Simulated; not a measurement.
# Magnetic order in a calculation of RbCo₂Se₂

RbCo₂Se₂ (space group I4/mmm, No. 139). Collinear spins, PBEsol+U. Arrows show the moments; their direction in space is only a way to draw them. Other atoms are drawn small. Thin lines mark a cell that repeats in the calculation.

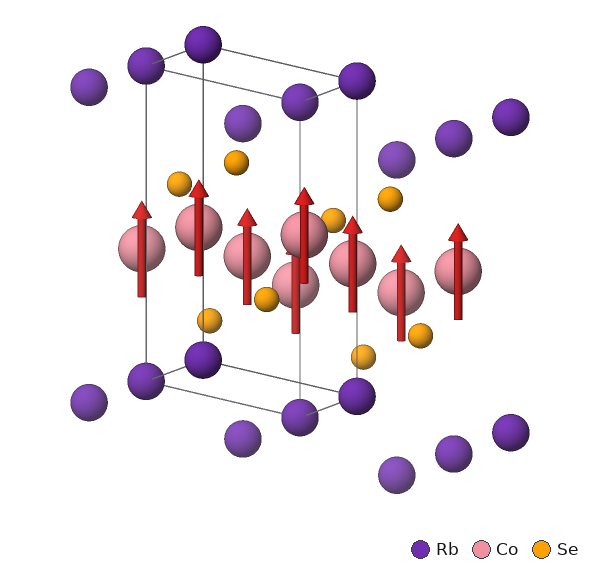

The Co atoms carry 2.05 to 2.10 μB each, as the program attributes them to the atoms. Weaker moments, up to 0.11 μB on Se, have no arrow. All Co moments point the same way: the order is ferromagnetic. One run doesn't tell whether another order has a lower energy.

Measured cost: 4.7 min on 4 threads of Intel Xeon 6975P-C (Granite Rapids), shared host (SCF, PBEsol+U, spin-polarised, RbCo2Se2, 5 atoms, k-mesh 10×10×10, cutoff 420 eV).
